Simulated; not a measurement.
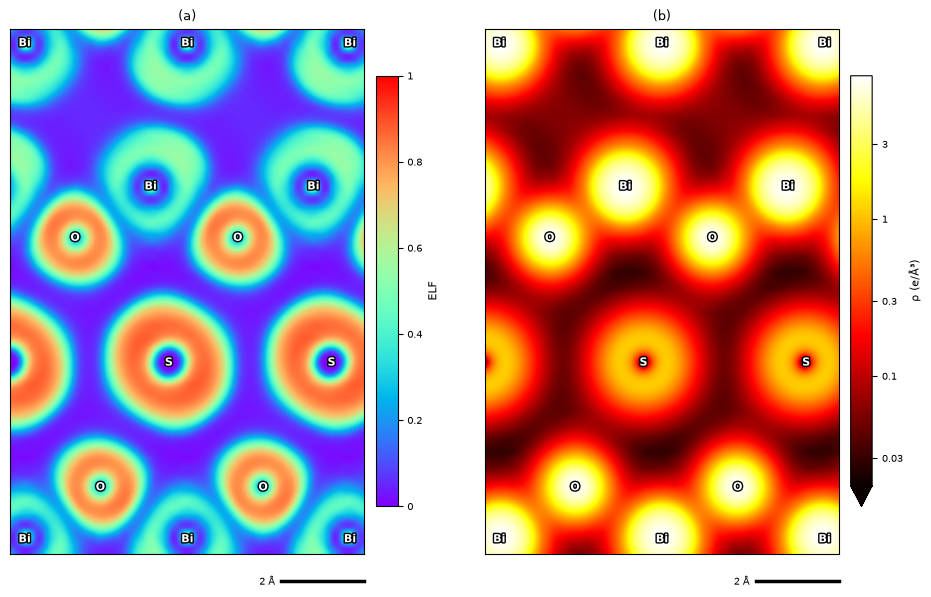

The picture shows: Bi₂SO₂. (a) electron localisation function; (b) valence pseudo-density on the (001) plane of the conventional cell.

Space group Pnnm; a structure from a database of computed crystals, not necessarily the ambient phase.

Theory: Kohn-Sham DFT of a periodic cell, r2SCAN, built-in PAW.

The density is the valence pseudo-density of a PAW calculation; it isn't the true density close to the nuclei.

### Interpret the plot.

- Atoms in the plane: Bi, S and O.
- Bi–O (2.21 Å): ρ is about 0.59 e/Å³ halfway; the ELF peaks at about 0.80 in the valence shell of O, 0.6 Å from its nucleus, and drops to about 0.25 between the two atoms (no shared electron pair shows on this line).
- Bi–O (2.44 Å): ρ is about 0.37 e/Å³ halfway; the ELF is about 0.20 at the midpoint: no localised pair shows between them.
- Between the atoms the lowest density in this plane is 0.03 e/Å³.
- The features right at Bi lie inside the PAW spheres, where the map follows smoothed inner orbitals and isn't to be read closely.

### Metal or insulator at this level of theory?

It is gapped, with a Kohn–Sham gap of 1.2 eV on the k-point mesh (the band edges may lie off the mesh, which would make the gap smaller).

The r2SCAN cell relaxation behind this (10 atoms in its input) took 91 s (wall time) on 4 threads of Arm Neoverse V2, with a peak memory of 1.2 GiB. Launch command: `dft run input.yaml --threads 4 --pin off --max-ram 11264MiB --backend cpu --events-out ev --progress --plain --runs-dir out`. The host was shared with other jobs. The program was a development build.
